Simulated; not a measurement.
# RbBr: thermal expansion from first principles

RbBr in the cubic space group Fm3̄m, a = 7.014 Å. Computed with PBE phonons from Quantum ESPRESSO in the quasi-harmonic approximation.

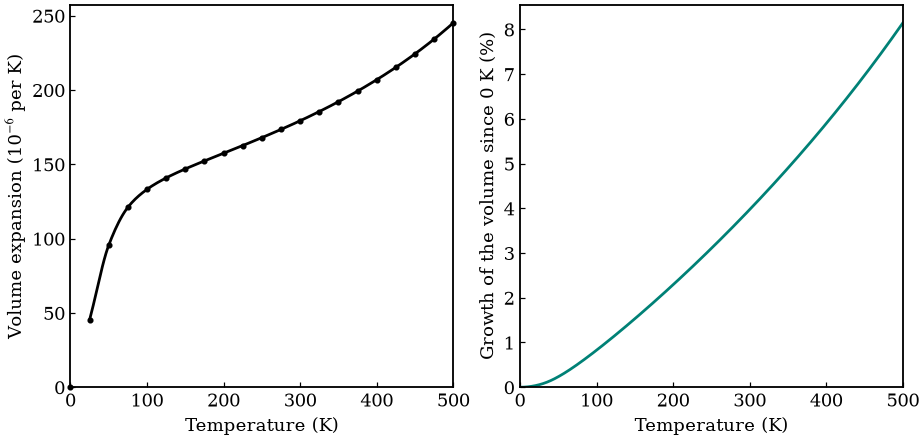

At 300 K the volume grows by 179.3 × 10⁻⁶ per kelvin, which is 59.8 × 10⁻⁶ for a length. From 0 to 500 K the volume grows by 8.15 % in all. These are quasi-harmonic values: phonons at several volumes, no other anharmonic effects.

Measured cost of this study's runs, whether or not they are used above (PBE, RbBr, cutoff 40 Ry), on shared hosts:

| program | run | atoms | k-mesh | supercell | hardware | runs | wall time |
| --- | --- | --- | --- | --- | --- | --- | --- |
| Quantum ESPRESSO's pw.x | SCF | 2 | 4×4×4 | – | 4 MPI ranks of Arm Neoverse N1 | 1 | 4.8 s |
| Quantum ESPRESSO's pw.x | cell relaxation | 2 | 6×6×6 | – | 4 MPI ranks of Arm Neoverse N1 | 1 | 50 s |
| Quantum ESPRESSO's pw.x | SCF | 2 | 8×8×8 | – | 4 MPI ranks of Arm Neoverse N1 | 6 | 10 to 11 s each |
| Quantum ESPRESSO's ph.x | phonons by linear response | 2 | 8×8×8 | – | 4 MPI ranks of Arm Neoverse N1 | 6 | 3.2 to 3.3 min each |
| Quantum ESPRESSO's pw.x | SCF | 16 in the unit cell | 2×2×2 | 2×2×2 | 2 MPI ranks of Arm Neoverse N1 | 7 | 4.8 to 5.4 min each |

Each time is that of one step. Some steps read the files of earlier runs, which need not all be listed here.

[This study's Quantum ESPRESSO runs used version 7.5.]
